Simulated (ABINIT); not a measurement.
## RbBr (Fm-3m): changed settings of a GW run in ABINIT

Aim: change inputs of a GW run on RbBr (Fm-3m) and see what moves.

Calculated with ABINIT 10.8.3; PBE and many-body steps on it, plane waves.

The database entry behind the starting cell differs from later determinations by our own check (about 0.5 % short), so it need not match the best structure at ambient conditions.

### 1. Starting point

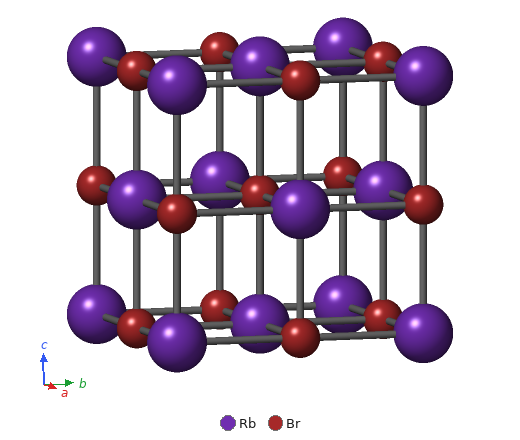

Start, viewed slightly off an axis; rubidium purple, bromine red. This picture shows the conventional cell, with its axes. Some periodic images of atoms are drawn too.

Coordinates:

```cif
data_structure
_symmetry_space_group_name_H-M 'Fm-3m'
_symmetry_Int_Tables_number 225
_cell_length_a 6.8540
_cell_length_b 6.8540
_cell_length_c 6.8540
_cell_angle_alpha 90.000
_cell_angle_beta 90.000
_cell_angle_gamma 90.000
_cell_volume 321.98
loop_
_atom_site_label
_atom_site_type_symbol
_atom_site_symmetry_multiplicity
_atom_site_Wyckoff_symbol
_atom_site_fract_x
_atom_site_fract_y
_atom_site_fract_z
_atom_site_occupancy
Rb1 Rb 4 a 0.00000 0.00000 0.00000 1
Br1 Br 4 b 0.50000 0.00000 0.00000 1
```

The cell and positions come from the Crystallography Open Database and are kept as given unless a step says otherwise.

### 2. Screening, 4×4×4 mesh, 310 bands, screening to 217.7 eV

This step: ABINIT 10.8.3; RPA screening on PBE, plane waves, norm-conserving pseudopotentials.

The RPA dielectric matrix is built and inverted for each q.

run.abi reads:

```
acell 3*1.0 Angstrom
rprim 
  -0.000000000000 3.427000000000 3.427000000000
  3.427000000000 -0.000000000000 3.427000000000
  3.427000000000 3.427000000000 -0.000000000000
ntypat 2
znucl 37 35
natom 2
typat 1 2
xred 
  0.000000000000 0.000000000000 0.000000000000
  0.500000000000 0.500000000000 0.500000000000
pp_dirpath "pseudos"
pseudos "Rb.upf, Br.upf"
ecut 19
ngkpt 4 4 4
nshiftk 1
shiftk 0 0 0
kptopt 1
chksymbreak 0
istwfk *1
occopt 1
irdwfk 1
optdriver 3
nband 310
ecuteps 8
inclvkb 2
awtr 1
symchi 1
indata_prefix "in"
outdata_prefix "out"
tmpdata_prefix "tmp"
```

Started as:

```
$ OMP_NUM_THREADS=1 mpirun -n 4 abinit run.abi > log
```

What it wrote:

```text
.Version 10.8.3 of ABINIT. v10.8.2 released Aug 2026.

 Symmetries : space group Fm -3 m (#225); Bravais cF (face-center cubic)
[... echo of the input left out ...]
== DATASET  1 ==================================================================
-   mpi_nproc: 4, omp_nthreads: 1 (-1 if OMP is not activated)

--- !DatasetInfo
iteration_state: {dtset: 1, }
dimensions: {natom: 2, nkpt: 8, mband: 310, nsppol: 1, nspinor: 1, nspden: 1, mpw: 2180, }
cutoff_energies: {ecut:  19.0, pawecutdg:  -1.0, }
electrons: {nelect:   1.60000000E+01, charge:   0.00000000E+00, occopt:   1.00000000E+00, tsmear:   1.00000000E-02, }

 SCREENING: Calculation of the susceptibility and dielectric matrices

 Based on a program developped by R.W. Godby, V. Olevano, G. Onida, and L. Reining.
 Incorporated in ABINIT by V. Olevano, G.-M. Rignanese, and M. Torrent.
.Using double precision arithmetic ; gwpc =  8

[... cell and pseudopotentials left out ...]
--------------------------------------------------------------------------------

 ==== K-mesh for the wavefunctions ====
 Number of points in the irreducible wedge :     8
[... list of points left out ...]
 Together with 48 symmetry operations and time-reversal symmetry
 yields    64 points in the full Brillouin Zone.

 ==== Q-mesh for the screening function ====
 Number of points in the irreducible wedge :     8
[... list of points left out ...]
 Together with 48 symmetry operations and time-reversal symmetry
 yields    64 points in the full Brillouin Zone.

 setmesh: FFT mesh size selected  =    30x   30x   30
          total number of points  =        27000

 vcoul_init : cutoff-mode = AUXILIARY_FUNCTION
 q-points for optical limit:   1
     1)      0.000010    0.000020    0.000030

- screening: taking advantage of time-reversal symmetry
- Maximum band index for partially occupied states nbvw = 8
- Remaining bands to be divided among processors   nbcw = 302
- Number of bands treated by each node ~75

 Number of electrons calculated from density =   16.0000; Expected =   16.0000
 average of density, n =  0.029454
 r_s =    2.0087
 omega_plasma =   16.5551 [eV]

 calculating chi0 at frequencies [eV] :
  1    0.000000E+00    0.000000E+00
  2    0.000000E+00    1.655507E+01

--------------------------------------------------------------------------------
  q-point number  1        q = ( 0.000000, 0.000000, 0.000000) [r.l.u.]
--------------------------------------------------------------------------------
[... chi0 elements left out ...]
 For q-point:  0.000010 0.000020 0.000030
  dielectric constant =   2.3654
  dielectric constant without local fields =   2.8437

  Average fulfillment of the sum rule on Im[epsilon] for q-point    1 :     95.36  [%]
[... wings left out ...]
  q-point number  2        q = ( 0.250000, 0.000000, 0.000000) [r.l.u.]
--------------------------------------------------------------------------------
[... chi0 elements left out ...]
  Average fulfillment of the sum rule on Im[epsilon] for q-point    2 :     98.42  [%]

 [... 6 further q-points ...]
```

Run time: 6 min. Hardware: 4 MPI ranks of Intel Xeon Platinum 8259CL at 2.50GHz (Skylake/Cascade Lake), shared host; peak memory 1.6 GiB.

Numbers from this step:

```
ε∞ with local fields, on this mesh, along the program's q direction : 2.365
the same without local fields                                       : 2.844
plasma frequency                                                    : 16.56 eV
plane waves in the screening matrix                                 : 561
```

Local fields lower ε∞ by 17 %.

### 3. Base

The self-energy is evaluated for the states that the input lists, and the levels follow from it, in one-shot runs by the linearised quasiparticle equation.

This step: G0W0 on PBE, plane waves, norm-conserving pseudopotentials.

Changes to run.abi since step 2:

```diff
@@ -23,8 +23,15 @@
 irdwfk 1
-optdriver 3
+optdriver 4
 nband 310
+gwcalctyp 0
+ecutsigx 19
+symsigma 1
+nkptgw 1
+kptgw 
+  0.0000000000 0.0000000000 0.0000000000
+bdgw 
+  6 12
 ecuteps 8
-inclvkb 2
-awtr 1
-symchi 1
+irdscr 1
+ppmodel 1
 indata_prefix "in"
```

What it wrote:

```text
.Version 10.8.3 of ABINIT. v10.8.2 released Aug 2026.

 Symmetries : space group Fm -3 m (#225); Bravais cF (face-center cubic)
[... echo of the input left out ...]
== DATASET  1 ==================================================================
-   mpi_nproc: 4, omp_nthreads: 1 (-1 if OMP is not activated)

--- !DatasetInfo
iteration_state: {dtset: 1, }
dimensions: {natom: 2, nkpt: 8, mband: 310, nsppol: 1, nspinor: 1, nspden: 1, mpw: 2180, }
cutoff_energies: {ecut:  19.0, pawecutdg:  -1.0, }
electrons: {nelect:   1.60000000E+01, charge:   0.00000000E+00, occopt:   1.00000000E+00, tsmear:   1.00000000E-02, }

 SIGMA: Calculation of the GW corrections

 Based on a program developped by R.W. Godby, V. Olevano, G. Onida, and L. Reining.
 Incorporated in ABINIT by V. Olevano, G.-M. Rignanese, and M. Torrent.
.Using double precision arithmetic ; gwpc =  8

[... cell and pseudopotentials left out ...]
--------------------------------------------------------------------------------

 ==== K-mesh for the wavefunctions ====
 Number of points in the irreducible wedge :     8
[... list of points left out ...]
 Together with 48 symmetry operations and time-reversal symmetry
 yields    64 points in the full Brillouin Zone.

 ==== Q-mesh for screening function ====
 Number of points in the irreducible wedge :     8
[... list of points left out ...]
 Together with 48 symmetry operations and time-reversal symmetry
 yields    64 points in the full Brillouin Zone.

 vcoul_init : cutoff-mode = AUXILIARY_FUNCTION
 q-points for optical limit:   1
     1)      0.000010    0.000020    0.000030
 setmesh: FFT mesh size selected  =    36x   36x   36
          total number of points  =        46656

 Number of electrons calculated from density =   16.0000; Expected =   16.0000
 average of density, n =  0.029454
 r_s =    2.0087
 omega_plasma =   16.5551 [eV]

 === KS Band Gaps ===
  >>>> For spin  1
   Minimum direct gap =   4.3636 [eV], located at k-point      :   0.0000  0.0000  0.0000
   Fundamental gap    =   4.3636 [eV], Top of valence bands at :   0.0000  0.0000  0.0000
                                       Bottom of conduction at :   0.0000  0.0000  0.0000
 SIGMA fundamental parameters:
 PLASMON POLE MODEL  1
 number of plane-waves for SigmaX                 2109
 number of plane-waves for SigmaC and W            561
 number of plane-waves for wavefunctions          2109
 number of bands                                   310
 number of independent spin polarizations            1
 number of spinorial components                      1
 number of k-points in IBZ                           8
 number of q-points in IBZ                           8
 number of symmetry operations                      48
 number of k-points in BZ                           64
 number of q-points in BZ                           64
 number of frequencies for dSigma/dE                 9
 frequency step for dSigma/dE [eV]                0.25
 number of omega for Sigma on real axis              0
 max omega for Sigma on real axis  [eV]           0.00
 zcut for avoiding poles [eV]                     0.10

 EPSILON^-1 parameters (SCR file):
 dimension of the eps^-1 matrix on file            561
 dimension of the eps^-1 matrix used               561
 number of plane-waves for wavefunctions          2109
 number of bands                                   310
 number of q-points in IBZ                           8
 number of frequencies                               2
 number of real frequencies                          1
 number of imag frequencies                          1

 matrix elements of self-energy operator (all in [eV])

 Perturbative Calculation

--- !SelfEnergy_ee
iteration_state: {dtset: 1, }
kpoint     : [   0.000,    0.000,    0.000, ]
spin       : 1
KS_gap     :    4.364
QP_gap     :    6.836
Delta_QP_KS:    2.472
data: !SigmaeeData |
     Band     E0 <VxcDFT>   SigX SigC(E0)      Z dSigC/dE  Sig(E)    E-E0       E
        6  -1.042 -12.668 -16.491   1.456   0.812  -0.232 -14.589  -1.921  -2.963
        7  -1.042 -12.668 -16.491   1.456   0.812  -0.232 -14.589  -1.921  -2.963
        8  -1.042 -12.668 -16.491   1.456   0.812  -0.232 -14.589  -1.921  -2.963
        9   3.322  -6.375  -2.894  -2.845   0.867  -0.153  -5.824   0.551   3.873
       10   6.243  -7.381  -3.248  -2.962   0.862  -0.160  -6.371   1.009   7.253
       11   6.243  -7.381  -3.248  -2.962   0.862  -0.160  -6.371   1.009   7.253
       12   6.243  -7.381  -3.248  -2.962   0.862  -0.160  -6.371   1.009   7.253

== END DATASET(S) ==============================================================
================================================================================

 -outvars: echo values of variables after computation  --------
           etotal      0.0000000000E+00
            nband         310
             nkpt           8
          spgroup         225
 [... the other variables as echoed above ...]

 Calculation completed.
```

Elapsed: 2.1 min, on 4 MPI ranks; peak memory 2.1 GiB; 8.5 min of CPU time.

This step gave:

```yaml
g0w0_gap_on_the_points_computed: 6.836 eV
starting_gap_on_the_mesh: 4.364 eV
k_of_the_valence_top: 0, 0, 0
k_of_the_conduction_bottom: 0, 0, 0
z_at_the_valence_top: 0.812
z_at_the_conduction_bottom: 0.867
least_direct_g0w0_gap_on_the_computed_points: 6.836 eV
```

The gap on the mesh goes from 4.36 eV to 6.84 eV, a correction of +2.47 eV.

### 4. Exchange cutoff

Changes to run.abi since step 3:

```diff
@@ -26,3 +26,3 @@
 gwcalctyp 0
-ecutsigx 19
+ecutsigx 2.9
 symsigma 1
```

What it wrote:

```text
.Version 10.8.3 of ABINIT. v10.8.2 released Aug 2026.

 Symmetries : space group Fm -3 m (#225); Bravais cF (face-center cubic)
[... echo of the input left out ...]
== DATASET  1 ==================================================================
-   mpi_nproc: 4, omp_nthreads: 1 (-1 if OMP is not activated)

--- !DatasetInfo
iteration_state: {dtset: 1, }
dimensions: {natom: 2, nkpt: 8, mband: 310, nsppol: 1, nspinor: 1, nspden: 1, mpw: 2180, }
cutoff_energies: {ecut:  19.0, pawecutdg:  -1.0, }
electrons: {nelect:   1.60000000E+01, charge:   0.00000000E+00, occopt:   1.00000000E+00, tsmear:   1.00000000E-02, }

 SIGMA: Calculation of the GW corrections

 Based on a program developped by R.W. Godby, V. Olevano, G. Onida, and L. Reining.
 Incorporated in ABINIT by V. Olevano, G.-M. Rignanese, and M. Torrent.
.Using double precision arithmetic ; gwpc =  8

[... cell and pseudopotentials left out ...]
--------------------------------------------------------------------------------

 ==== K-mesh for the wavefunctions ====
 Number of points in the irreducible wedge :     8
[... list of points left out ...]
 Together with 48 symmetry operations and time-reversal symmetry
 yields    64 points in the full Brillouin Zone.

 ==== Q-mesh for screening function ====
 Number of points in the irreducible wedge :     8
[... list of points left out ...]
 Together with 48 symmetry operations and time-reversal symmetry
 yields    64 points in the full Brillouin Zone.

 vcoul_init : cutoff-mode = AUXILIARY_FUNCTION
 q-points for optical limit:   1
     1)      0.000010    0.000020    0.000030
 setmesh: FFT mesh size selected  =    25x   25x   25
          total number of points  =        15625

 Number of electrons calculated from density =   16.0000; Expected =   16.0000
[...]
number of q-points in BZ                           64
 number of frequencies for dSigma/dE                 9
 frequency step for dSigma/dE [eV]                0.25
 number of omega for Sigma on real axis              0
 max omega for Sigma on real axis  [eV]           0.00
 zcut for avoiding poles [eV]                     0.10

 EPSILON^-1 parameters (SCR file):
 dimension of the eps^-1 matrix on file            561
 dimension of the eps^-1 matrix used               137
 number of plane-waves for wavefunctions          2109
 number of bands                                   310
 number of q-points in IBZ                           8
 number of frequencies                               2
 number of real frequencies                          1
 number of imag frequencies                          1

 matrix elements of self-energy operator (all in [eV])

 Perturbative Calculation

--- !SelfEnergy_ee
iteration_state: {dtset: 1, }
kpoint     : [   0.000,    0.000,    0.000, ]
spin       : 1
KS_gap     :    4.364
QP_gap     :    6.557
Delta_QP_KS:    2.194
data: !SigmaeeData |
     Band     E0 <VxcDFT>   SigX SigC(E0)      Z dSigC/dE  Sig(E)    E-E0       E
        6  -1.042 -12.668 -16.198   1.679   0.816  -0.225 -14.179  -1.511  -2.553
        7  -1.042 -12.668 -16.198   1.679   0.816  -0.225 -14.179  -1.511  -2.553
        8  -1.042 -12.668 -16.198   1.679   0.816  -0.225 -14.179  -1.511  -2.553
        9   3.322  -6.375  -2.754  -2.834   0.868  -0.152  -5.692   0.683   4.005
       10   6.243  -7.381  -3.086  -2.943   0.863  -0.159  -6.214   1.167   7.410
       11   6.243  -7.381  -3.086  -2.943   0.863  -0.159  -6.214   1.167   7.410
       12   6.243  -7.381  -3.086  -2.943   0.863  -0.159  -6.214   1.167   7.410

== END DATASET(S) ==============================================================
================================================================================

 -outvars: echo values of variables after computation  --------
           etotal      0.0000000000E+00
            nband         310
             nkpt           8
          spgroup         225
 [... the other variables as echoed above ...]

 Calculation completed.
```

Elapsed: 14 s, on 4 MPI ranks; peak memory 0.9 GiB; 55 s of CPU time.

Numbers from this step:

```
G0W0 gap on the points computed              : 6.558 eV
starting gap on the mesh                     : 4.364 eV
k of the valence top                         : 0, 0, 0
k of the conduction bottom                   : 0, 0, 0
Z at the valence top                         : 0.816
Z at the conduction bottom                   : 0.868
least direct G0W0 gap on the computed points : 6.558 eV
```

### 5. Scissors in G

Changes to run.abi since step 4:

```diff
@@ -26,3 +26,3 @@
 gwcalctyp 0
-ecutsigx 2.9
+ecutsigx 19
 symsigma 1
@@ -36,2 +36,3 @@
 ppmodel 1
+mbpt_sciss 0.5 eV
 indata_prefix "in"
```

What it wrote:

```text
.Version 10.8.3 of ABINIT. v10.8.2 released Aug 2026.

 Symmetries : space group Fm -3 m (#225); Bravais cF (face-center cubic)
[... echo of the input left out ...]
== DATASET  1 ==================================================================
-   mpi_nproc: 4, omp_nthreads: 1 (-1 if OMP is not activated)

--- !DatasetInfo
iteration_state: {dtset: 1, }
dimensions: {natom: 2, nkpt: 8, mband: 310, nsppol: 1, nspinor: 1, nspden: 1, mpw: 2180, }
cutoff_energies: {ecut:  19.0, pawecutdg:  -1.0, }
electrons: {nelect:   1.60000000E+01, charge:   0.00000000E+00, occopt:   1.00000000E+00, tsmear:   1.00000000E-02, }

 SIGMA: Calculation of the GW corrections

 Based on a program developped by R.W. Godby, V. Olevano, G. Onida, and L. Reining.
 Incorporated in ABINIT by V. Olevano, G.-M. Rignanese, and M. Torrent.
.Using double precision arithmetic ; gwpc =  8

[... cell and pseudopotentials left out ...]
--------------------------------------------------------------------------------

 ==== K-mesh for the wavefunctions ====
 Number of points in the irreducible wedge :     8
[... list of points left out ...]
 Together with 48 symmetry operations and time-reversal symmetry
 yields    64 points in the full Brillouin Zone.

 ==== Q-mesh for screening function ====
 Number of points in the irreducible wedge :     8
[... list of points left out ...]
 Together with 48 symmetry operations and time-reversal symmetry
 yields    64 points in the full Brillouin Zone.

 vcoul_init : cutoff-mode = AUXILIARY_FUNCTION
 q-points for optical limit:   1
     1)      0.000010    0.000020    0.000030
 setmesh: FFT mesh size selected  =    36x   36x   36
          total number of points  =        46656

 Number of electrons calculated from density =   16.0000; Expected =   16.0000
[...]
number of frequencies for dSigma/dE                 9
 frequency step for dSigma/dE [eV]                0.25
 number of omega for Sigma on real axis              0
 max omega for Sigma on real axis  [eV]           0.00
 zcut for avoiding poles [eV]                     0.10
 scissor energy [eV]                              0.50

 EPSILON^-1 parameters (SCR file):
 dimension of the eps^-1 matrix on file            561
 dimension of the eps^-1 matrix used               561
 number of plane-waves for wavefunctions          2109
 number of bands                                   310
 number of q-points in IBZ                           8
 number of frequencies                               2
 number of real frequencies                          1
 number of imag frequencies                          1

 matrix elements of self-energy operator (all in [eV])

 Perturbative Calculation

--- !SelfEnergy_ee
iteration_state: {dtset: 1, }
kpoint     : [   0.000,    0.000,    0.000, ]
spin       : 1
KS_gap     :    4.364
QP_gap     :    6.879
Delta_QP_KS:    2.515
data: !SigmaeeData |
     Band     E0 <VxcDFT>   SigX SigC(E0)      Z dSigC/dE  Sig(E)    E-E0       E
        6  -1.042 -12.668 -16.491   1.479   0.812  -0.231 -14.572  -1.904  -2.945
        7  -1.042 -12.668 -16.491   1.479   0.812  -0.231 -14.572  -1.904  -2.945
        8  -1.042 -12.668 -16.491   1.479   0.812  -0.231 -14.572  -1.904  -2.945
        9   3.322  -6.375  -2.894  -2.852   0.868  -0.152  -5.763   0.612   3.933
       10   6.243  -7.381  -3.248  -2.968   0.863  -0.159  -6.308   1.073   7.316
       11   6.243  -7.381  -3.248  -2.968   0.863  -0.159  -6.308   1.073   7.316
       12   6.243  -7.381  -3.248  -2.968   0.863  -0.159  -6.308   1.073   7.316

== END DATASET(S) ==============================================================
================================================================================

 -outvars: echo values of variables after computation  --------
           etotal      0.0000000000E+00
            nband         310
             nkpt           8
          spgroup         225
 [... the other variables as echoed above ...]

 Calculation completed.
```

The job ended after 2.1 min (4 MPI ranks; peak memory 2.1 GiB; 8.5 min of CPU time).

This step gave:

```
G0W0 gap on the points computed              : 6.878 eV
starting gap on the mesh                     : 4.364 eV
k of the valence top                         : 0, 0, 0
k of the conduction bottom                   : 0, 0, 0
Z at the valence top                         : 0.812
Z at the conduction bottom                   : 0.868
least direct G0W0 gap on the computed points : 6.878 eV
```

(Continued in part 2 of 2.)

[Paths, hosts, dates, memory and timing lines, banners, echoed tables and standing remarks are left out of the program output.]

[Logs are printed without paths, hosts, clocks, repeated set-up lines and the standing remarks that a program may print on its own settings, such as how far it seeks lower states.]

[Runs of the session that timed out or met a known fault of the program may be left out.]

[Hosts, paths, dates, database ids (printed as entryN), source tags and the programs' standing remarks are cut or masked in the printed files.]

[G0W0 gaps are taken among the corrected bands and points alone; a level outside them can change the order at an edge.]

[Where the unnamed code stands beside ABINIT at settings called matched, ABINIT's density can come from a denser mesh and the files from another edition; pairs whose starting gaps differed by over 0.03 eV were left out, so agreement reads better than it is.]
